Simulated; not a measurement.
## Molecular dynamics, with input and output: C2H6AlF (part 1 of 3)

C2H6AlF, SMILES C[CH](F)[AlH2], computed with RKS PBE-d3bjatm/6-31G*.

The geometry comes from this level: PBE0-D4/def2-TZVP. Figures and captions count atoms from 1; the log counts them from 0 in places.

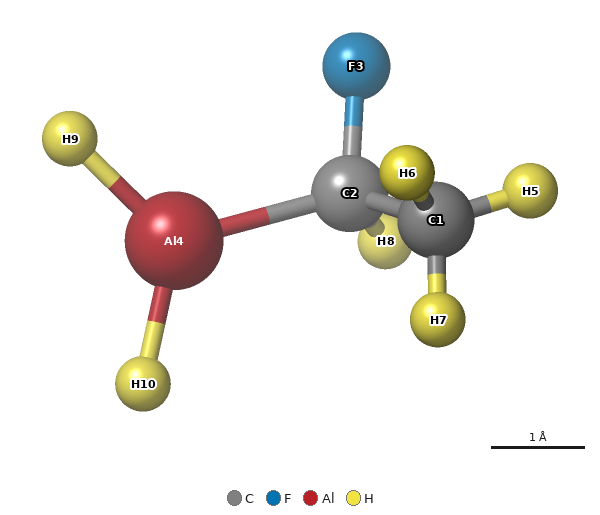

The input geometry (ball-and-stick view, seen at a tilt; atoms are numbered from 1 in the order of the input). Sticks mark near contacts. Bond lengths as drawn: Al–C 1.99 Å, Al–H 1.58 to 1.59 Å, C–C 1.52 Å, C–F 1.41 Å and C–H 1.09 to 1.10 Å.

**The input**
```yaml
crystal:
  periodic: [false, false, false]
  atoms:
    - {symbol: C, position_ang: [-0.591600, 0.047635, -1.159837]}
    - {symbol: C, position_ang: [-0.063034, -0.642810, 0.081055]}
    - {symbol: F, position_ang: [-1.141684, -1.267762, 0.739571]}
    - {symbol: Al, position_ang: [0.891340, 0.549237, 1.358388]}
    - {symbol: H, position_ang: [-1.116276, -0.661046, -1.807583]}
    - {symbol: H, position_ang: [-1.288687, 0.853034, -0.913537]}
    - {symbol: H, position_ang: [0.236199, 0.478130, -1.731334]}
    - {symbol: H, position_ang: [0.604338, -1.456773, -0.237403]}
    - {symbol: H, position_ang: [0.281052, 0.865445, 2.785454]}
    - {symbol: H, position_ang: [2.271455, 1.183710, 0.888327]}
basis:
  gaussian: {orbitals: "6-31G*"}
hamiltonian: {xc: {name: PBE}, dispersion: d3bjatm}
md: {timestep: 1 fs, n_steps: 50, ensemble: nve, temperature: 300, initial_velocities: maxwell_boltzmann, seed: 839}
```

Run on 2 threads of Arm Neoverse V1, 23 GiB of memory available, shared host.

Launched with:
```bash
dft run in.yaml --threads 2 --pin off --events-out ev --progress --plain --max-ram 4352MiB
```

**Output**
```
Functional definition: PBE
  name "PBE"
  cite "Perdew, Burke & Ernzerhof, Phys. Rev. Lett. 77, 3865 (1996) doi:10.1103/PhysRevLett.77.3865"
  parent pbe
  parameter kappa = 0.804
  parameter beta = 0.06672455060314922
  exchange = pbe_x(kappa = kappa, mu = beta*pi^2/3)
  correlation = pbe_c(beta = beta)
934 factors; their error is unknown
mean field evaluation 1: about -11468.3151 eV, gradient 5.0e1 eV
mean field evaluation 2: about -11455.1755 eV, gradient 8.3e1 eV
mean field evaluation 4: about -11474.5315 eV, gradient 6.1e0 eV
mean field evaluation 8: about -11474.6040 eV, gradient 1.1e-1 eV
mean field evaluation 16: about -11474.5492 eV, gradient 1.6e-4 eV
mean field -11474.54922300 eV, -421.6819062166 hartree, gradient 2.0e-5 eV, S^2 0.000000; 0 other end points of the search recorded, 0 dependent functions left out
the calculation of the forces begins
reference -11474.54926572 eV, -421.6819077865 hartree; 20, 20 occupied and 56, 56 virtual orbitals, 934 factors
md step     0: t =     0.00 fs  T =   300.0 K  F+E_penalty+E_count = -11474.70973017 eV  E_kin = 0.310224 eV  conserved = -11474.39950617 eV  (26 SCF iters)
these checks for a lower state are left out or cut short: starts, cluster_reference, orbital_swaps, neighbouring_geometries, increment
934 factors; their error is unknown
mean field -11474.53818220 eV, -421.6815004745 hartree, gradient 8.3e-6 eV, S^2 0.000000; 0 other end points of the search recorded, 0 dependent functions left out
the calculation of the forces begins
reference -11474.53822499 eV, -421.6815020470 hartree; 20, 20 occupied and 56, 56 virtual orbitals, 934 factors
md step     1: t =     1.00 fs  T =   289.3 K  F+E_penalty+E_count = -11474.69847643 eV  E_kin = 0.299153 eV  conserved = -11474.39932381 eV  (29 SCF iters, 3 dispersion substeps)
[... from here on the SCF iterations and repeated set-up lines of each step are left out, up to the last step ...]
md step     2: t =     2.00 fs  T =   251.3 K  F+E_penalty+E_count = -11474.65799667 eV  E_kin = 0.259872 eV  conserved = -11474.39812444 eV  (29 SCF iters, 3 dispersion substeps)
md step     3: t =     3.00 fs  T =   202.8 K  F+E_penalty+E_count = -11474.60655747 eV  E_kin = 0.209714 eV  conserved = -11474.39684379 eV  (29 SCF iters, 3 dispersion substeps)
md step     4: t =     4.00 fs  T =   162.5 K  F+E_penalty+E_count = -11474.56419294 eV  E_kin = 0.168007 eV  conserved = -11474.39618624 eV  (29 SCF iters, 3 dispersion substeps)
md step     5: t =     5.00 fs  T =   139.8 K  F+E_penalty+E_count = -11474.54107761 eV  E_kin = 0.144554 eV  conserved = -11474.39652313 eV  (29 SCF iters, 3 dispersion substeps)
md step     6: t =     6.00 fs  T =   130.2 K  F+E_penalty+E_count = -11474.53213362 eV  E_kin = 0.134633 eV  conserved = -11474.39750109 eV  (29 SCF iters, 3 dispersion substeps)
md step     7: t =     7.00 fs  T =   121.5 K  F+E_penalty+E_count = -11474.52348125 eV  E_kin = 0.125622 eV  conserved = -11474.39785936 eV  (30 SCF iters, 3 dispersion substeps)
md step     8: t =     8.00 fs  T =   110.7 K  F+E_penalty+E_count = -11474.51123268 eV  E_kin = 0.114434 eV  conserved = -11474.39679825 eV  (30 SCF iters, 3 dispersion substeps)
md step     9: t =     9.00 fs  T =   111.3 K  F+E_penalty+E_count = -11474.51103642 eV  E_kin = 0.115107 eV  conserved = -11474.39592923 eV  (30 SCF iters, 3 dispersion substeps)
md step    10: t =    10.00 fs  T =   133.2 K  F+E_penalty+E_count = -11474.53471770 eV  E_kin = 0.137765 eV  conserved = -11474.39695279 eV  (30 SCF iters, 3 dispersion substeps)
md step    11: t =    11.00 fs  T =   163.5 K  F+E_penalty+E_count = -11474.56750590 eV  E_kin = 0.169056 eV  conserved = -11474.39844956 eV  (30 SCF iters, 3 dispersion substeps)
md step    12: t =    12.00 fs  T =   181.5 K  F+E_penalty+E_count = -11474.58653423 eV  E_kin = 0.187731 eV  conserved = -11474.39880281 eV  (30 SCF iters, 3 dispersion substeps)
md step    13: t =    13.00 fs  T =   180.5 K  F+E_penalty+E_count = -11474.58489548 eV  E_kin = 0.186702 eV  conserved = -11474.39819314 eV  (30 SCF iters, 3 dispersion substeps)
md step    14: t =    14.00 fs  T =   168.3 K  F+E_penalty+E_count = -11474.57129014 eV  E_kin = 0.173992 eV  conserved = -11474.39729828 eV  (30 SCF iters, 3 dispersion substeps)
md step    15: t =    15.00 fs  T =   157.4 K  F+E_penalty+E_count = -11474.55953671 eV  E_kin = 0.162791 eV  conserved = -11474.39674565 eV  (30 SCF iters, 3 dispersion substeps)
md step    16: t =    16.00 fs  T =   155.8 K  F+E_penalty+E_count = -11474.55811019 eV  E_kin = 0.161097 eV  conserved = -11474.39701314 eV  (30 SCF iters, 3 dispersion substeps)
md step    17: t =    17.00 fs  T =   159.8 K  F+E_penalty+E_count = -11474.56309298 eV  E_kin = 0.165204 eV  conserved = -11474.39788880 eV  (26 SCF iters, 3 dispersion substeps)
md step    18: t =    18.00 fs  T =   158.6 K  F+E_penalty+E_count = -11474.56224109 eV  E_kin = 0.164011 eV  conserved = -11474.39823031 eV  (30 SCF iters, 3 dispersion substeps)
md step    19: t =    19.00 fs  T =   149.4 K  F+E_penalty+E_count = -11474.55181461 eV  E_kin = 0.154536 eV  conserved = -11474.39727847 eV  (30 SCF iters, 3 dispersion substeps)
md step    20: t =    20.00 fs  T =   144.5 K  F+E_penalty+E_count = -11474.54585116 eV  E_kin = 0.149444 eV  conserved = -11474.39640713 eV  (30 SCF iters, 3 dispersion substeps)
md step    21: t =    21.00 fs  T =   154.2 K  F+E_penalty+E_count = -11474.55652037 eV  E_kin = 0.159474 eV  conserved = -11474.39704633 eV  (30 SCF iters, 3 dispersion substeps)
md step    22: t =    22.00 fs  T =   171.0 K  F+E_penalty+E_count = -11474.57486945 eV  E_kin = 0.176783 eV  conserved = -11474.39808694 eV  (30 SCF iters, 3 dispersion substeps)
md step    23: t =    23.00 fs  T =   180.3 K  F+E_penalty+E_count = -11474.58487752 eV  E_kin = 0.186487 eV  conserved = -11474.39839079 eV  (30 SCF iters, 3 dispersion substeps)
md step    24: t =    24.00 fs  T =   176.6 K  F+E_penalty+E_count = -11474.58065994 eV  E_kin = 0.182569 eV  conserved = -11474.39809093 eV  (30 SCF iters, 3 dispersion substeps)
md step    25: t =    25.00 fs  T =   163.5 K  F+E_penalty+E_count = -11474.56653519 eV  E_kin = 0.169068 eV  conserved = -11474.39746702 eV  (30 SCF iters, 3 dispersion substeps)
md step    26: t =    26.00 fs  T =   150.2 K  F+E_penalty+E_count = -11474.55225571 eV  E_kin = 0.155342 eV  conserved = -11474.39691395 eV  (30 SCF iters, 3 dispersion substeps)
md step    27: t =    27.00 fs  T =   144.3 K  F+E_penalty+E_count = -11474.54620211 eV  E_kin = 0.149221 eV  conserved = -11474.39698077 eV  (30 SCF iters, 3 dispersion substeps)
md step    28: t =    28.00 fs  T =   144.9 K  F+E_penalty+E_count = -11474.54746560 eV  E_kin = 0.149806 eV  conserved = -11474.39766008 eV  (30 SCF iters, 3 dispersion substeps)
md step    29: t =    29.00 fs  T =   143.8 K  F+E_penalty+E_count = -11474.54675186 eV  E_kin = 0.148749 eV  conserved = -11474.39800284 eV  (30 SCF iters, 3 dispersion substeps)
md step    30: t =    30.00 fs  T =   138.2 K  F+E_penalty+E_count = -11474.54024564 eV  E_kin = 0.142958 eV  conserved = -11474.39728754 eV  (30 SCF iters, 3 dispersion substeps)
md step    31: t =    31.00 fs  T =   137.3 K  F+E_penalty+E_count = -11474.53857488 eV  E_kin = 0.141970 eV  conserved = -11474.39660507 eV  (30 SCF iters, 3 dispersion substeps)
md step    32: t =    32.00 fs  T =   149.3 K  F+E_penalty+E_count = -11474.55145101 eV  E_kin = 0.154386 eV  conserved = -11474.39706500 eV  (30 SCF iters, 3 dispersion substeps)
md step    33: t =    33.00 fs  T =   169.2 K  F+E_penalty+E_count = -11474.57274808 eV  E_kin = 0.174978 eV  conserved = -11474.39776973 eV  (30 SCF iters, 3 dispersion substeps)
md step    34: t =    34.00 fs  T =   186.9 K  F+E_penalty+E_count = -11474.59138462 eV  E_kin = 0.193303 eV  conserved = -11474.39808165 eV  (30 SCF iters, 3 dispersion substeps)
md step    35: t =    35.00 fs  T =   196.5 K  F+E_penalty+E_count = -11474.60138646 eV  E_kin = 0.203196 eV  conserved = -11474.39819024 eV  (27 SCF iters, 3 dispersion substeps)
md step    36: t =    36.00 fs  T =   196.5 K  F+E_penalty+E_count = -11474.60109221 eV  E_kin = 0.203149 eV  conserved = -11474.39794300 eV  (30 SCF iters, 3 dispersion substeps)
md step    37: t =    37.00 fs  T =   190.6 K  F+E_penalty+E_count = -11474.59453020 eV  E_kin = 0.197095 eV  conserved = -11474.39743565 eV  (30 SCF iters, 3 dispersion substeps)
md step    38: t =    38.00 fs  T =   185.5 K  F+E_penalty+E_count = -11474.58916507 eV  E_kin = 0.191859 eV  conserved = -11474.39730603 eV  (29 SCF iters, 3 dispersion substeps)
md step    39: t =    39.00 fs  T =   182.8 K  F+E_penalty+E_count = -11474.58684699 eV  E_kin = 0.189041 eV  conserved = -11474.39780633 eV  (30 SCF iters, 3 dispersion substeps)
md step    40: t =    40.00 fs  T =   176.5 K  F+E_penalty+E_count = -11474.58071674 eV  E_kin = 0.182506 eV  conserved = -11474.39821106 eV  (31 SCF iters, 3 dispersion substeps)
md step    41: t =    41.00 fs  T =   162.3 K  F+E_penalty+E_count = -11474.56566341 eV  E_kin = 0.167868 eV  conserved = -11474.39779557 eV  (30 SCF iters, 3 dispersion substeps)
md step    42: t =    42.00 fs  T =   145.6 K  F+E_penalty+E_count = -11474.54776025 eV  E_kin = 0.150516 eV  conserved = -11474.39724407 eV  (31 SCF iters, 3 dispersion substeps)
md step    43: t =    43.00 fs  T =   133.2 K  F+E_penalty+E_count = -11474.53507489 eV  E_kin = 0.137779 eV  conserved = -11474.39729597 eV  (30 SCF iters, 3 dispersion substeps)
md step    44: t =    44.00 fs  T =   126.3 K  F+E_penalty+E_count = -11474.52788559 eV  E_kin = 0.130580 eV  conserved = -11474.39730510 eV  (30 SCF iters, 3 dispersion substeps)
md step    45: t =    45.00 fs  T =   124.4 K  F+E_penalty+E_count = -11474.52580773 eV  E_kin = 0.128617 eV  conserved = -11474.39719061 eV  (31 SCF iters, 3 dispersion substeps)
md step    46: t =    46.00 fs  T =   127.6 K  F+E_penalty+E_count = -11474.52933304 eV  E_kin = 0.131897 eV  conserved = -11474.39743593 eV  (30 SCF iters, 3 dispersion substeps)
md step    47: t =    47.00 fs  T =   132.5 K  F+E_penalty+E_count = -11474.53460947 eV  E_kin = 0.136982 eV  conserved = -11474.39762779 eV  (29 SCF iters, 3 dispersion substeps)
md step    48: t =    48.00 fs  T =   136.7 K  F+E_penalty+E_count = -11474.53872596 eV  E_kin = 0.141321 eV  conserved = -11474.39740466 eV  (30 SCF iters, 3 dispersion substeps)
md step    49: t =    49.00 fs  T =   142.3 K  F+E_penalty+E_count = -11474.54441900 eV  E_kin = 0.147163 eV  conserved = -11474.39725585 eV  (29 SCF iters, 3 dispersion substeps)
these checks for a lower state are left out or cut short: starts, cluster_reference, orbital_swaps, neighbouring_geometries, increment
934 factors; their error is unknown
mean field -11474.39320827 eV, -421.6761727809 hartree, gradient 9.7e-6 eV, S^2 0.000000; 0 other end points of the search recorded, 0 dependent functions left out
the calculation of the forces begins
reference -11474.39325078 eV, -421.6761743432 hartree; 20, 20 occupied and 56, 56 virtual orbitals, 934 factors
934 factors; their error is unknown
mean field evaluation 416: about -11474.3930 eV, gradient 3.1e-1 eV
mean field -11474.39320827 eV, -421.6761727809 hartree, gradient 2.9e-5 eV, S^2 0.000000; 1 other end points of the search recorded, 0 dependent functions left out
the calculation of the forces begins
reference -11474.39325078 eV, -421.6761743432 hartree; 20, 20 occupied and 56, 56 virtual orbitals, 934 factors
md step    50: t =    50.00 fs  T =   150.9 K  F+E_penalty+E_count = -11474.55358574 eV  E_kin = 0.156004 eV  conserved = -11474.39758168 eV  (26 SCF iters, 3 dispersion substeps)
```

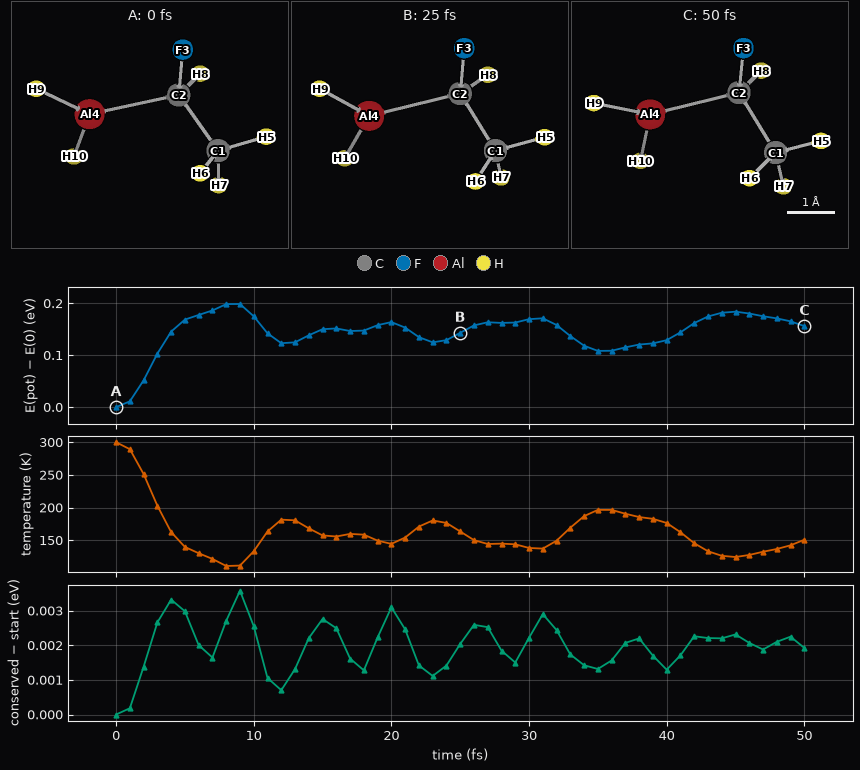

Frames of the molecular dynamics (ball-and-stick, seen at a tilt) above the curves, on which the letters mark them. The trajectory kept here has 51 frames over 50 fs. The temperature starts at 300 K, ranges from 111 to 300 K and averages 155 K over the second half. The potential energy ends 0.156 eV above its first value. The conserved quantity stays within 0.0036 eV. After an unweighted best fit of the last frame on the first, the root-mean-square displacement is 0.17 Å.

```
Total energy: -11474.55362825 eV, -421.6820681064 hartree
Atom 0 at    -0.565707     0.106271    -1.141310 Å, force     0.271577     0.253905     0.398547 eV/Å
Atom 1 at     0.000802    -0.705386     0.087792 Å, force    -1.008883    -0.481435    -0.349874 eV/Å
Atom 2 at    -1.171746    -1.297473     0.748334 Å, force     1.016312     0.265700    -0.538356 eV/Å
Atom 3 at     0.875704     0.550447     1.346723 Å, force    -0.157775     0.412534    -0.012518 eV/Å
Atom 4 at    -1.337877    -0.466017    -1.705413 Å, force     0.467792    -0.141366     0.137251 eV/Å
Atom 5 at    -1.119241     1.028295    -0.802929 Å, force     0.424764    -0.425832    -0.090756 eV/Å
Atom 6 at     0.256039     0.437401    -1.839589 Å, force    -0.539830    -0.295181     0.462371 eV/Å
Atom 7 at     0.695429    -1.546520    -0.243733 Å, force    -0.825282     0.567106     0.068618 eV/Å
Atom 8 at     0.221292     1.175932     2.687882 Å, force     0.036772    -0.237360    -0.112415 eV/Å
Atom 9 at     2.188392     1.207955     0.733744 Å, force     0.314552     0.081929     0.037133 eV/Å
Dipole moment:     0.201703     0.017792    -0.173043 e Å
```

**Trajectory as extended XYZ (Å, eV, eV/Å), 51 frames, from step=0 to step=50**
```
10
Properties=species:S:1:pos:R:3:forces:R:3 step=0 time_fs=0.0 energy=-11474.70973 temperature=300.0
C    -0.5916    0.0476   -1.1598    0.1013   0.0442   0.0264
C    -0.0630   -0.6428    0.0811    0.0809   0.0383   0.1243
F    -1.1417   -1.2678    0.7396   -0.4172  -0.1884   0.2666
Al    0.8913    0.5492    1.3584   -0.0287  -0.0211  -0.0818
H    -1.1163   -0.6610   -1.8076   -0.1981  -0.2324  -0.2142
H    -1.2887    0.8530   -0.9135   -0.2448   0.2633   0.0655
H     0.2362    0.4781   -1.7313    0.2511   0.1562  -0.2217
H     0.6043   -1.4568   -0.2374    0.3064  -0.2390  -0.1620
H     0.2811    0.8654    2.7855   -0.0935   0.0597   0.2410
H     2.2715    1.1837    0.8883    0.2426   0.1192  -0.0442
10
Properties=species:S:1:pos:R:3:forces:R:3 step=1 time_fs=1.0 energy=-11474.69848 temperature=289.3
C    -0.5867    0.0516   -1.1615   -0.4952  -0.4316  -0.1763
C    -0.0645   -0.6412    0.0853    0.1534  -0.1483   0.0307
F    -1.1419   -1.2711    0.7387   -0.5804  -0.0605   0.3359
Al    0.8920    0.5502    1.3562    0.0950   0.0206  -0.1356
H    -1.1498   -0.6690   -1.8069    0.2581   0.2629   0.1801
H    -1.2893    0.8553   -0.8986   -0.0915   0.1630  -0.0052
H     0.2321    0.4837   -1.7435    0.2404   0.1134  -0.2172
H     0.5881   -1.4807   -0.1985    0.4034  -0.0805  -0.3293
H     0.2711    0.8509    2.7733   -0.1276   0.0926   0.3451
H     2.2823    1.1943    0.9026    0.1444   0.0684  -0.0282
10
Properties=species:S:1:pos:R:3:forces:R:3 step=2 time_fs=2.0 energy=-11474.65800 temperature=251.3
C    -0.5823    0.0552   -1.1634   -0.9575  -0.6927  -0.3025
C    -0.0658   -0.6398    0.0896    0.3015  -0.4274  -0.0968
F    -1.1425   -1.2744    0.7380   -0.7284   0.0636   0.3922
Al    0.8927    0.5511    1.3540    0.2158   0.0788  -0.1472
H    -1.1808   -0.6744   -1.8045    0.6335   0.6256   0.4467
H    -1.2907    0.8590   -0.8837    0.0939   0.0244  -0.0950
H     0.2304    0.4904   -1.7578    0.1405   0.0281  -0.1395
H     0.5757   -1.5054   -0.1627    0.4133   0.1765  -0.4504
H     0.2599    0.8372    2.7645   -0.1418   0.1139   0.4016
H     2.2946    1.2055    0.9166    0.0293   0.0094  -0.0092
10
Properties=species:S:1:pos:R:3:forces:R:3 step=3 time_fs=3.0 energy=-11474.60656 temperature=202.8
C    -0.5786    0.0582   -1.1654   -1.2089  -0.7501  -0.3210
C    -0.0669   -0.6387    0.0938    0.4763  -0.7317  -0.2299
F    -1.1434   -1.2777    0.7374   -0.8467   0.1773   0.4292
Al    0.8935    0.5521    1.3517    0.3112   0.1454  -0.1039
H    -1.2057   -0.6739   -1.7977    0.8637   0.7966   0.5474
H    -1.2913    0.8630   -0.8697    0.2602  -0.0949  -0.1814
H     0.2300    0.4973   -1.7735   -0.0113  -0.0819  -0.0083
H     0.5672   -1.5285   -0.1312    0.3731   0.4664  -0.5411
H     0.2474    0.8246    2.7595   -0.1307   0.1232   0.4011
H     2.3072    1.2167    0.9305   -0.0870  -0.0503   0.0079
10
Properties=species:S:1:pos:R:3:forces:R:3 step=4 time_fs=4.0 energy=-11474.56419 temperature=162.5
C    -0.5759    0.0606   -1.1678   -1.2390  -0.6593  -0.2201
C    -0.0676   -0.6382    0.0978    0.6259  -0.9836  -0.3483
F    -1.1447   -1.2809    0.7371   -0.9231   0.2758   0.4437
Al    0.8943    0.5531    1.3494    0.3659   0.2115  -0.0041
H    -1.2224   -0.6657   -1.7858    0.9231   0.7670   0.4855
H    -1.2894    0.8662   -0.8574    0.3684  -0.1528  -0.2442
H     0.2295    0.5035   -1.7892   -0.1602  -0.1891   0.1372
H     0.5623   -1.5470   -0.1050    0.3233   0.7119  -0.6141
H     0.2336    0.8132    2.7583   -0.0936   0.1224   0.3452
H     2.3189    1.2276    0.9444   -0.1906  -0.1038   0.0193
```

The run behind this (10 atoms in its input) took 63 s on 2 threads of Arm Neoverse V1. The machine was shared with other jobs. The program was a development build.
